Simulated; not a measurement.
# C3H9AlSi: single points with varied inputs

Aim: run C3H9AlSi under a spread of inputs, and see what each costs and gives.

Computed with an electronic-structure code, Gaussian basis. Level: the settings change from run to run.

### Step 1. The relaxed structure

The structure was relaxed beforehand with PBE0-D4 in a triple-zeta def2 set.

SMILES `C=C(C)[SiH2][AlH2]`, 14 atoms, charge 0, spin multiplicity 1.

Atoms are counted from 1 here; the program's logs count them from 0.

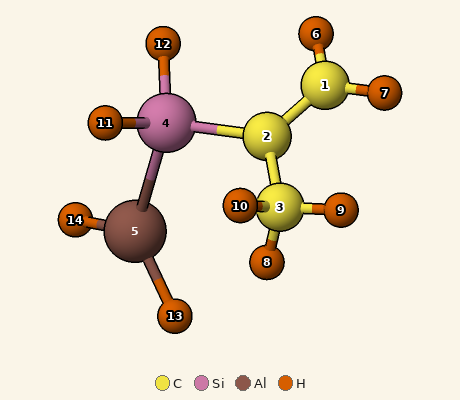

The geometry (carbon yellow, silicon pink, aluminium brown, hydrogen orange); atoms are numbered from 1 in the order of the file.

### Step 2. PBE0/def2-TZVPP

Options: D3(BJ) with three-body dispersion.

Input file in.yaml:

```yaml
crystal:
  periodic: [false, false, false]
  atoms:
    - {symbol: C, position_ang: [-0.370317, 1.593729, 1.264991]}
    - {symbol: C, position_ang: [0.053191, 0.425194, 0.785007]}
    - {symbol: C, position_ang: [1.474242, -0.026497, 0.939240]}
    - {symbol: Si, position_ang: [-1.125333, -0.687365, -0.162223]}
    - {symbol: Al, position_ang: [-0.450713, -0.902806, -2.518293]}
    - {symbol: H, position_ang: [-1.399353, 1.921945, 1.160569]}
    - {symbol: H, position_ang: [0.302671, 2.268910, 1.790399]}
    - {symbol: H, position_ang: [1.942309, -0.204101, -0.034901]}
    - {symbol: H, position_ang: [2.074550, 0.712118, 1.476401]}
    - {symbol: H, position_ang: [1.526747, -0.973370, 1.486229]}
    - {symbol: H, position_ang: [-1.108341, -2.052058, 0.454497]}
    - {symbol: H, position_ang: [-2.511586, -0.155290, -0.021074]}
    - {symbol: H, position_ang: [1.078895, -0.723131, -2.923104]}
    - {symbol: H, position_ang: [-1.500062, -1.226480, -3.668941]}
basis:
  gaussian: {orbitals: def2-TZVPP}
hamiltonian: {xc: {name: PBE0}, dispersion: d3bjatm}
output: {forces: true}
```

On the command line:

```console
$ dft run in.yaml --threads 4 --pin off --events-out ev --progress --plain --max-ram 10444MiB
```

Log:

```text
Functional definition: PBE0
  name "PBE0"
  cite "Adamo & Barone, J. Chem. Phys. 110, 6158 (1999) doi:10.1063/1.478522"
  cite "Perdew, Burke & Ernzerhof, Phys. Rev. Lett. 77, 3865 (1996) doi:10.1103/PhysRevLett.77.3865"
  parent pbe
  parameter a = 0.25
  parameter kappa = 0.804
  parameter beta = 0.06672455060314922
  exchange = (1 - a)*pbe_x(kappa = kappa, mu = beta*pi^2/3) + a*exact_x
  correlation = pbe_c(beta = beta)
1662 factors; their error is unknown
mean field evaluation 1: about -17713.4273 eV, gradient 5.9e1 eV
mean field evaluation 2: about -17680.4163 eV, gradient 1.1e2 eV
mean field evaluation 4: about -17722.1128 eV, gradient 7.2e0 eV
mean field evaluation 8: about -17722.2394 eV, gradient 3.1e-1 eV
mean field evaluation 16: about -17722.2598 eV, gradient 4.6e-4 eV
mean field -17722.25978022 eV, -651.2810343438 hartree, gradient 3.4e-5 eV, S^2 0.000000; 0 other end points of the search recorded, 0 dependent functions left out
the calculation of the forces begins
reference -17722.25982294 eV, -651.2810359141 hartree; 27, 27 occupied and 276, 276 virtual orbitals, 1662 factors
Total energy: -17722.55126153 eV, -651.2917460844 hartree
Atom 0 at    -0.370317     1.593729     1.264991 Å, force    -0.008992     0.023214     0.013925 eV/Å
Atom 1 at     0.053191     0.425194     0.785007 Å, force    -0.005379    -0.002955    -0.004601 eV/Å
Atom 2 at     1.474242    -0.026497     0.939240 Å, force     0.026721    -0.008813     0.005060 eV/Å
Atom 3 at    -1.125333    -0.687365    -0.162223 Å, force    -0.000806     0.000627     0.002472 eV/Å
Atom 4 at    -0.450713    -0.902806    -2.518293 Å, force     0.003904     0.000044    -0.006547 eV/Å
Atom 5 at    -1.399353     1.921945     1.160569 Å, force     0.022213    -0.011022    -0.001320 eV/Å
Atom 6 at     0.302671     2.268910     1.790399 Å, force    -0.011450    -0.017458    -0.013201 eV/Å
Atom 7 at     1.942309    -0.204101    -0.034901 Å, force    -0.013715     0.003277     0.021748 eV/Å
Atom 8 at     2.074550     0.712118     1.476401 Å, force    -0.015094    -0.016492    -0.013312 eV/Å
Atom 9 at     1.526747    -0.973370     1.486229 Å, force    -0.003023     0.022864    -0.014558 eV/Å
Atom 10 at    -1.108341    -2.052058     0.454497 Å, force     0.001320     0.008266    -0.003889 eV/Å
Atom 11 at    -2.511586    -0.155290    -0.021074 Å, force     0.007686    -0.002091     0.000435 eV/Å
Atom 12 at     1.078895    -0.723131    -2.923104 Å, force    -0.014317    -0.002154     0.002308 eV/Å
Atom 13 at    -1.500062    -1.226480    -3.668941 Å, force     0.010930     0.002694     0.011480 eV/Å
Dipole moment:     0.109673     0.046702     0.063498 e Å
```

It took 2.2 s on 4 threads of AMD EPYC 9R45, shared host; peak memory 1.1 GiB.

Largest force 0.029 eV/Å, dipole 0.65 D.

### Step 3. B2GP-PLYP/cc-pVTZ-DK

Options: coordinates scaled by 1.12, high accuracy.

Input file in.yaml:

```yaml
crystal:
  periodic: [false, false, false]
  atoms:
    - {symbol: C, position_ang: [-0.414755, 1.784977, 1.416790]}
    - {symbol: C, position_ang: [0.059574, 0.476217, 0.879208]}
    - {symbol: C, position_ang: [1.651151, -0.029677, 1.051949]}
    - {symbol: Si, position_ang: [-1.260373, -0.769848, -0.181690]}
    - {symbol: Al, position_ang: [-0.504798, -1.011143, -2.820488]}
    - {symbol: H, position_ang: [-1.567275, 2.152579, 1.299838]}
    - {symbol: H, position_ang: [0.338992, 2.541180, 2.005247]}
    - {symbol: H, position_ang: [2.175386, -0.228593, -0.039089]}
    - {symbol: H, position_ang: [2.323496, 0.797572, 1.653570]}
    - {symbol: H, position_ang: [1.709956, -1.090174, 1.664577]}
    - {symbol: H, position_ang: [-1.241342, -2.298305, 0.509037]}
    - {symbol: H, position_ang: [-2.812976, -0.173925, -0.023603]}
    - {symbol: H, position_ang: [1.208363, -0.809907, -3.273876]}
    - {symbol: H, position_ang: [-1.680069, -1.373658, -4.109214]}
basis:
  gaussian: {orbitals: cc-pVTZ-DK}
hamiltonian: {xc: {name: B2GP-PLYP}}
accuracy: high
output: {forces: true}
```

Same command.

Log:

```text
Functional definition: B2GP-PLYP
  name "B2GP-PLYP"
  cite "Karton, Tarnopolsky, Lamère, Schatz & Martin, J. Phys. Chem. A 112, 12868 (2008) doi:10.1021/jp801805p"
  cite "Becke, Phys. Rev. A 38, 3098 (1988) doi:10.1103/PhysRevA.38.3098"
  cite "Lee, Yang & Parr, Phys. Rev. B 37, 785 (1988) doi:10.1103/PhysRevB.37.785"
  parameter a = 0.65
  parameter c = 0.36
  exchange = (1 - a)*b88_x + a*exact_x
  correlation = (1 - c)*lyp_c + c*(mp2_os + mp2_ss)
5176 factors; integrals over basis functions are off by at most 1.4e-8 eV
mean field evaluation 1: about -17734.3463 eV, gradient 3.2e1 eV
mean field evaluation 2: about -17734.5130 eV, gradient 3.2e1 eV
mean field evaluation 4: about -17737.6994 eV, gradient 3.0e0 eV
mean field evaluation 8: about -17737.7419 eV, gradient 5.0e-1 eV
mean field evaluation 16: about -17737.7426 eV, gradient 3.2e-4 eV
mean field -17737.74263785 eV, -651.8500188673 hartree, gradient 2.9e-8 eV, S^2 0.000000; 0 other end points of the search recorded, 0 dependent functions left out; unrestricted orbitals would lower it
13 core orbitals not correlated: weight in the atoms' cores, before any rotation towards them, 1.000 or more for the frozen orbitals, at most 0.000 for the correlated occupied ones
reference -17737.74266529 eV, -651.8500198755 hartree; 14, 14 occupied and 257, 257 virtual orbitals, 5176 factors
second order -23.22661687 eV of doubles, -0.00000000 eV of singles
the calculation of the forces begins
Total energy: -17746.10424736 eV, -652.1573023490 hartree
Relativity: scalar
Atom 0 at    -0.414755     1.784977     1.416790 Å, force     0.965616    -2.240051    -0.868511 eV/Å
Atom 1 at     0.059574     0.476217     0.879208 Å, force    -0.443464     2.683237     1.200871 eV/Å
Atom 2 at     1.651151    -0.029677     1.051949 Å, force     0.224992    -0.081752     0.029397 eV/Å
Atom 3 at    -1.260373    -0.769848    -0.181690 Å, force     0.004516     0.148318     0.905214 eV/Å
Atom 4 at    -0.504798    -1.011143    -2.820488 Å, force     0.177185    -0.001464    -0.384986 eV/Å
Atom 5 at    -1.567275     2.152579     1.299838 Å, force     3.205439    -1.154835     0.255541 eV/Å
Atom 6 at     0.338992     2.541180     2.005247 Å, force    -2.010833    -2.157023    -1.634591 eV/Å
Atom 7 at     2.175386    -0.228593    -0.039089 Å, force    -1.498203     0.596189     2.848899 eV/Å
Atom 8 at     2.323496     0.797572     1.653570 Å, force    -1.890008    -2.144087    -1.601132 eV/Å
Atom 9 at     1.709956    -1.090174     1.664577 Å, force    -0.287462     2.850228    -1.601210 eV/Å
Atom 10 at    -1.241342    -2.298305     0.509037 Å, force    -0.015655     2.119078    -0.882344 eV/Å
Atom 11 at    -2.812976    -0.173925    -0.023603 Å, force     2.160897    -0.786507    -0.174781 eV/Å
Atom 12 at     1.208363    -0.809907    -3.273876 Å, force    -1.837099    -0.219235     0.500740 eV/Å
Atom 13 at    -1.680069    -1.373658    -4.109214 Å, force     1.244081     0.387903     1.406892 eV/Å
Dipole moment:     0.087231     0.033799    -0.013877 e Å
```

It took 24 s on 4 threads of AMD EPYC 9R45, shared host; peak memory 2.5 GiB.

Largest force 3.417 eV/Å, dipole 0.45 D.

### Step 4. SPW92/6-31++G**

Set apart from the defaults: the search for lower states set to full.

Input file in.yaml:

```yaml
crystal:
  periodic: [false, false, false]
  atoms:
    - {symbol: C, position_ang: [-0.370317, 1.593729, 1.264991]}
    - {symbol: C, position_ang: [0.053191, 0.425194, 0.785007]}
    - {symbol: C, position_ang: [1.474242, -0.026497, 0.939240]}
    - {symbol: Si, position_ang: [-1.125333, -0.687365, -0.162223]}
    - {symbol: Al, position_ang: [-0.450713, -0.902806, -2.518293]}
    - {symbol: H, position_ang: [-1.399353, 1.921945, 1.160569]}
    - {symbol: H, position_ang: [0.302671, 2.268910, 1.790399]}
    - {symbol: H, position_ang: [1.942309, -0.204101, -0.034901]}
    - {symbol: H, position_ang: [2.074550, 0.712118, 1.476401]}
    - {symbol: H, position_ang: [1.526747, -0.973370, 1.486229]}
    - {symbol: H, position_ang: [-1.108341, -2.052058, 0.454497]}
    - {symbol: H, position_ang: [-2.511586, -0.155290, -0.021074]}
    - {symbol: H, position_ang: [1.078895, -0.723131, -2.923104]}
    - {symbol: H, position_ang: [-1.500062, -1.226480, -3.668941]}
basis:
  gaussian: {orbitals: "6-31++G**"}
hamiltonian: {xc: {name: SPW92}}
scf: {lower_state_search: full}
output: {forces: true}
```

Same command.

Log:

```text
Functional definition: SPW92
  name "SPW92"
  cite "Dirac, Proc. Camb. Phil. Soc. 26, 376 (1930) doi:10.1017/S0305004100016108"
  cite "Slater, Phys. Rev. 81, 385 (1951) doi:10.1103/PhysRev.81.385"
  cite "Perdew & Wang, Phys. Rev. B 45, 13244 (1992) doi:10.1103/PhysRevB.45.13244"
  exchange = slater_x
  correlation = pw_c
1598 factors; their error is unknown
mean field evaluation 1: about -17620.7253 eV, gradient 8.1e1 eV
mean field evaluation 2: about -17424.4220 eV, gradient 2.1e2 eV
mean field evaluation 4: about -17638.4395 eV, gradient 1.2e1 eV
mean field evaluation 8: about -17638.8753 eV, gradient 2.2e-1 eV
mean field evaluation 16: about -17638.7713 eV, gradient 1.7e-3 eV
mean field -17638.77134931 eV, -648.2128910984 hartree, gradient 3.9e-5 eV, S^2 0.000000; 0 other end points of the search recorded, 0 dependent functions left out
the calculation of the forces begins
reference -17638.77144286 eV, -648.2128945366 hartree; 27, 27 occupied and 130, 130 virtual orbitals, 1598 factors
Total energy: -17638.77144286 eV, -648.2128945366 hartree
Atom 0 at    -0.370317     1.593729     1.264991 Å, force    -0.090819     0.157546     0.054501 eV/Å
Atom 1 at     0.053191     0.425194     0.785007 Å, force     0.322589    -0.566260    -0.201556 eV/Å
Atom 2 at     1.474242    -0.026497     0.939240 Å, force    -0.582975     0.143388    -0.079836 eV/Å
Atom 3 at    -1.125333    -0.687365    -0.162223 Å, force     0.284909     0.105929    -0.241694 eV/Å
Atom 4 at    -0.450713    -0.902806    -2.518293 Å, force    -0.089477     0.018679     0.312668 eV/Å
Atom 5 at    -1.399353     1.921945     1.160569 Å, force    -0.452859     0.145973    -0.044170 eV/Å
Atom 6 at     0.302671     2.268910     1.790399 Å, force     0.305757     0.274049     0.222409 eV/Å
Atom 7 at     1.942309    -0.204101    -0.034901 Å, force     0.185297    -0.083584    -0.386151 eV/Å
Atom 8 at     2.074550     0.712118     1.476401 Å, force     0.232889     0.300348     0.215386 eV/Å
Atom 9 at     1.526747    -0.973370     1.486229 Å, force     0.032103    -0.367436     0.201514 eV/Å
Atom 10 at    -1.108341    -2.052058     0.454497 Å, force     0.003671    -0.209689     0.090259 eV/Å
Atom 11 at    -2.511586    -0.155290    -0.021074 Å, force    -0.217535     0.093482     0.037823 eV/Å
Atom 12 at     1.078895    -0.723131    -2.923104 Å, force     0.194420     0.025425    -0.042057 eV/Å
Atom 13 at    -1.500062    -1.226480    -3.668941 Å, force    -0.127970    -0.037849    -0.139096 eV/Å
Dipole moment:     0.107638     0.025459     0.047771 e Å
```

Wall time 0.6 s (4 threads of AMD EPYC 9R45, shared host).

Largest force 0.682 eV/Å, dipole 0.58 D.

### Step 5. r2SCAN0/def2-TZVP

Set apart from the defaults: multiplicity 3, coordinates scaled by 1.12, D3(BJ) with three-body dispersion.

Input file in.yaml:

```yaml
crystal:
  periodic: [false, false, false]
  atoms:
    - {symbol: C, position_ang: [-0.414755, 1.784977, 1.416790]}
    - {symbol: C, position_ang: [0.059574, 0.476217, 0.879208]}
    - {symbol: C, position_ang: [1.651151, -0.029677, 1.051949]}
    - {symbol: Si, position_ang: [-1.260373, -0.769848, -0.181690]}
    - {symbol: Al, position_ang: [-0.504798, -1.011143, -2.820488]}
    - {symbol: H, position_ang: [-1.567275, 2.152579, 1.299838]}
    - {symbol: H, position_ang: [0.338992, 2.541180, 2.005247]}
    - {symbol: H, position_ang: [2.175386, -0.228593, -0.039089]}
    - {symbol: H, position_ang: [2.323496, 0.797572, 1.653570]}
    - {symbol: H, position_ang: [1.709956, -1.090174, 1.664577]}
    - {symbol: H, position_ang: [-1.241342, -2.298305, 0.509037]}
    - {symbol: H, position_ang: [-2.812976, -0.173925, -0.023603]}
    - {symbol: H, position_ang: [1.208363, -0.809907, -3.273876]}
    - {symbol: H, position_ang: [-1.680069, -1.373658, -4.109214]}
basis:
  gaussian: {orbitals: def2-TZVP}
magnetization: {spin_polarized: true, initial_magnetization: 2}
hamiltonian: {xc: {name: r2SCAN0}, dispersion: d3bjatm}
output: {forces: true}
```

Same command.

Log:

```text
Functional definition: r2SCAN0
  name "r2SCAN0"
  cite "Bursch, Neugebauer, Ehlert & Grimme, J. Chem. Phys. 156, 134105 (2022) doi:10.1063/5.0086040"
  cite "Furness, Kaplan, Ning, Perdew & Sun, J. Phys. Chem. Lett. 11, 8208 (2020) doi:10.1021/acs.jpclett.0c02405"
  cite "Furness, Kaplan, Ning, Perdew & Sun, J. Phys. Chem. Lett. 11, 9248 (2020) doi:10.1021/acs.jpclett.0c03077"
  parent r2scan
  parameter a = 0.25
  parameter k0 = 0.174
  parameter k1 = 0.065
  parameter a1 = 4.9479
  exchange = (1 - a)*r2scan_x(k0 = k0, k1 = k1, a1 = a1) + a*exact_x
  correlation = r2scan_c
1483 factors; their error is unknown
mean field evaluation 1: about -17707.4930 eV, gradient 4.4e1 eV
mean field evaluation 2: about -17526.3950 eV, gradient 1.4e2 eV
mean field evaluation 4: about -17714.2376 eV, gradient 2.8e1 eV
mean field evaluation 8: about -17721.9214 eV, gradient 1.4e0 eV
mean field evaluation 16: about -17722.1965 eV, gradient 3.1e-1 eV
mean field -17722.19693396 eV, -651.2787247864 hartree, gradient 4.4e-5 eV, S^2 2.021762; 0 other end points of the search recorded, 0 dependent functions left out
the calculation of the forces begins
reference -17722.19695110 eV, -651.2787254163 hartree; 28, 26 occupied and 193, 195 virtual orbitals, 1483 factors
Total energy: -17722.31294486 eV, -651.2829881086 hartree
Atom 0 at    -0.414755     1.784977     1.416790 Å, force    -1.125346     4.076557     1.738179 eV/Å
Atom 1 at     0.059574     0.476217     0.879208 Å, force     1.601903    -3.949725    -1.559177 eV/Å
Atom 2 at     1.651151    -0.029677     1.051949 Å, force    -0.194589     0.073638    -0.012885 eV/Å
Atom 3 at    -1.260373    -0.769848    -0.181690 Å, force     0.452846     0.399584     1.119507 eV/Å
Atom 4 at    -0.504798    -1.011143    -2.820488 Å, force     0.140492    -0.048682    -0.340882 eV/Å
Atom 5 at    -1.567275     2.152579     1.299838 Å, force     3.281363    -1.122233     0.316981 eV/Å
Atom 6 at     0.338992     2.541180     2.005247 Å, force    -2.098052    -2.138179    -1.677422 eV/Å
Atom 7 at     2.175386    -0.228593    -0.039089 Å, force    -1.455571     0.581946     2.851234 eV/Å
Atom 8 at     2.323496     0.797572     1.653570 Å, force    -1.881857    -2.161611    -1.610464 eV/Å
Atom 9 at     1.709956    -1.090174     1.664577 Å, force    -0.244357     2.826710    -1.590116 eV/Å
Atom 10 at    -1.241342    -2.298305     0.509037 Å, force    -0.022367     2.040236    -0.894225 eV/Å
Atom 11 at    -2.812976    -0.173925    -0.023603 Å, force     2.116587    -0.770327    -0.169413 eV/Å
Atom 12 at     1.208363    -0.809907    -3.273876 Å, force    -1.777327    -0.198731     0.488640 eV/Å
Atom 13 at    -1.680069    -1.373658    -4.109214 Å, force     1.206274     0.390817     1.340043 eV/Å
Dipole moment:     0.109691     0.061677     0.040669 e Å
```

It took 3.8 s on 4 threads of AMD EPYC 9R45, shared host; peak memory 0.86 GiB.

Largest force 4.572 eV/Å, dipole 0.64 D, ⟨S²⟩ 2.022.

### Step 6. SPW92/6-31G

Set apart from the defaults: density fitting with cc-pVTZ-jkfit.

Input file in.yaml:

```yaml
crystal:
  periodic: [false, false, false]
  atoms:
    - {symbol: C, position_ang: [-0.370317, 1.593729, 1.264991]}
    - {symbol: C, position_ang: [0.053191, 0.425194, 0.785007]}
    - {symbol: C, position_ang: [1.474242, -0.026497, 0.939240]}
    - {symbol: Si, position_ang: [-1.125333, -0.687365, -0.162223]}
    - {symbol: Al, position_ang: [-0.450713, -0.902806, -2.518293]}
    - {symbol: H, position_ang: [-1.399353, 1.921945, 1.160569]}
    - {symbol: H, position_ang: [0.302671, 2.268910, 1.790399]}
    - {symbol: H, position_ang: [1.942309, -0.204101, -0.034901]}
    - {symbol: H, position_ang: [2.074550, 0.712118, 1.476401]}
    - {symbol: H, position_ang: [1.526747, -0.973370, 1.486229]}
    - {symbol: H, position_ang: [-1.108341, -2.052058, 0.454497]}
    - {symbol: H, position_ang: [-2.511586, -0.155290, -0.021074]}
    - {symbol: H, position_ang: [1.078895, -0.723131, -2.923104]}
    - {symbol: H, position_ang: [-1.500062, -1.226480, -3.668941]}
basis:
  gaussian: {orbitals: 6-31G, fitting: {mean_field: cc-pVTZ-jkfit}}
hamiltonian: {xc: {name: SPW92}}
output: {forces: true}
```

Launched as before.

Log:

```text
Functional definition: SPW92
  name "SPW92"
  cite "Dirac, Proc. Camb. Phil. Soc. 26, 376 (1930) doi:10.1017/S0305004100016108"
  cite "Slater, Phys. Rev. 81, 385 (1951) doi:10.1103/PhysRev.81.385"
  cite "Perdew & Wang, Phys. Rev. B 45, 13244 (1992) doi:10.1103/PhysRevB.45.13244"
  exchange = slater_x
  correlation = pw_c
749 factors; integrals over basis functions are off by at most 2.1e-3 eV
mean field evaluation 1: about -17627.2106 eV, gradient 5.8e1 eV
mean field evaluation 2: about -17570.6248 eV, gradient 1.2e2 eV
mean field evaluation 4: about -17636.1805 eV, gradient 8.6e0 eV
mean field evaluation 8: about -17636.4605 eV, gradient 3.8e-1 eV
mean field evaluation 16: about -17636.4603 eV, gradient 4.2e-5 eV
mean field -17636.46034178 eV, -648.1279631384 hartree, gradient 4.2e-5 eV, S^2 0.000000; 0 other end points of the search recorded, 0 dependent functions left out
the calculation of the forces begins
reference -17636.46038683 eV, -648.1279647939 hartree; 27, 27 occupied and 44, 44 virtual orbitals, 749 factors
Total energy: -17636.46038683 eV, -648.1279647939 hartree
Atom 0 at    -0.370317     1.593729     1.264991 Å, force    -0.135704     0.264854     0.111345 eV/Å
Atom 1 at     0.053191     0.425194     0.785007 Å, force     0.611264    -0.276141     0.002725 eV/Å
Atom 2 at     1.474242    -0.026497     0.939240 Å, force    -0.545789     0.080373    -0.091219 eV/Å
Atom 3 at    -1.125333    -0.687365    -0.162223 Å, force     0.248894    -0.063489    -0.606771 eV/Å
Atom 4 at    -0.450713    -0.902806    -2.518293 Å, force    -0.171096     0.031671     0.534125 eV/Å
Atom 5 at    -1.399353     1.921945     1.160569 Å, force    -0.429251     0.172733    -0.029486 eV/Å
Atom 6 at     0.302671     2.268910     1.790399 Å, force     0.270931     0.269197     0.218579 eV/Å
Atom 7 at     1.942309    -0.204101    -0.034901 Å, force     0.210258    -0.078690    -0.429732 eV/Å
Atom 8 at     2.074550     0.712118     1.476401 Å, force     0.235735     0.317990     0.225168 eV/Å
Atom 9 at     1.526747    -0.973370     1.486229 Å, force     0.036460    -0.400542     0.233824 eV/Å
Atom 10 at    -1.108341    -2.052058     0.454497 Å, force    -0.013830    -0.457084     0.198245 eV/Å
Atom 11 at    -2.511586    -0.155290    -0.021074 Å, force    -0.454741     0.168861     0.050091 eV/Å
Atom 12 at     1.078895    -0.723131    -2.923104 Å, force     0.405846     0.050798    -0.105291 eV/Å
Atom 13 at    -1.500062    -1.226480    -3.668941 Å, force    -0.268978    -0.080531    -0.311603 eV/Å
Dipole moment:     0.116445     0.023172     0.047387 e Å
```

It took 0.25 s on 4 threads of AMD EPYC 9R45, shared host.

Largest force 0.671 eV/Å, dipole 0.61 D.

### Step 7. wB97X-V/6-31++G**

Changes to in.yaml since step 6:

```diff
@@ -18,4 +18,3 @@
 basis:
-  gaussian: {orbitals: 6-31G, fitting: {mean_field: cc-pVTZ-jkfit}}
-hamiltonian: {xc: {name: SPW92}}
-output: {forces: true}
+  gaussian: {orbitals: "6-31++G**"}
+hamiltonian: {xc: {name: wB97X-V}}
```

Launched as before.

Log:

```text
Functional definition: wB97X-V
  name "wB97X-V"
  cite "Mardirossian & Head-Gordon, Phys. Chem. Chem. Phys. 16, 9904 (2014) doi:10.1039/C3CP54374A"
  cite "Becke, J. Chem. Phys. 107, 8554 (1997) doi:10.1063/1.475007"
  cite "Vydrov & Van Voorhis, J. Chem. Phys. 133, 244103 (2010) doi:10.1063/1.3521275"
  parameter omega = 0.3/bohr
  parameter cx = 0.167
  parameter cx1 = 0.603
  parameter cx2 = 1.194
  parameter css0 = 0.556
  parameter css1 = -0.257
  parameter cos0 = 1.219
  parameter cos1 = -1.850
  parameter b = 6.0
  parameter c = 0.01
  exchange = spin_sum(e_x_unif_sr(omega)*poly(b97_u_x, 1 - cx, cx1, cx2)) + cx*exact_x_sr(omega) + exact_x_lr(omega)
  correlation = spin_sum(e_c_pw_same_spin*poly(b97_u_same, css0, css1))
      + integral(e_c_pw_opposite_spin*poly(b97_u_opposite, cos0, cos1)) + vv10(b, c)
1598 factors; their error is unknown
423 factors; integrals over basis functions are off by at most 2.5e-5 eV
mean field evaluation 1: about -17721.7804 eV, gradient 4.6e1 eV
mean field evaluation 2: about -17724.4944 eV, gradient 3.4e1 eV
mean field evaluation 4: about -17727.4346 eV, gradient 2.3e0 eV
mean field evaluation 8: about -17727.4494 eV, gradient 1.2e-1 eV
mean field evaluation 16: about -17727.4545 eV, gradient 1.6e-4 eV
mean field -17727.45453713 eV, -651.4719381394 hartree, gradient 1.5e-5 eV, S^2 0.000000; 0 other end points of the search recorded, 0 dependent functions left out
reference -17727.45453226 eV, -651.4719379603 hartree; 27, 27 occupied and 130, 130 virtual orbitals, 1598 factors
Total energy: -17727.45453226 eV, -651.4719379603 hartree
```

Run time: 2.4 s. Hardware: 4 threads of AMD EPYC 9R45, shared host.

(Continued in part 2 of 2.)
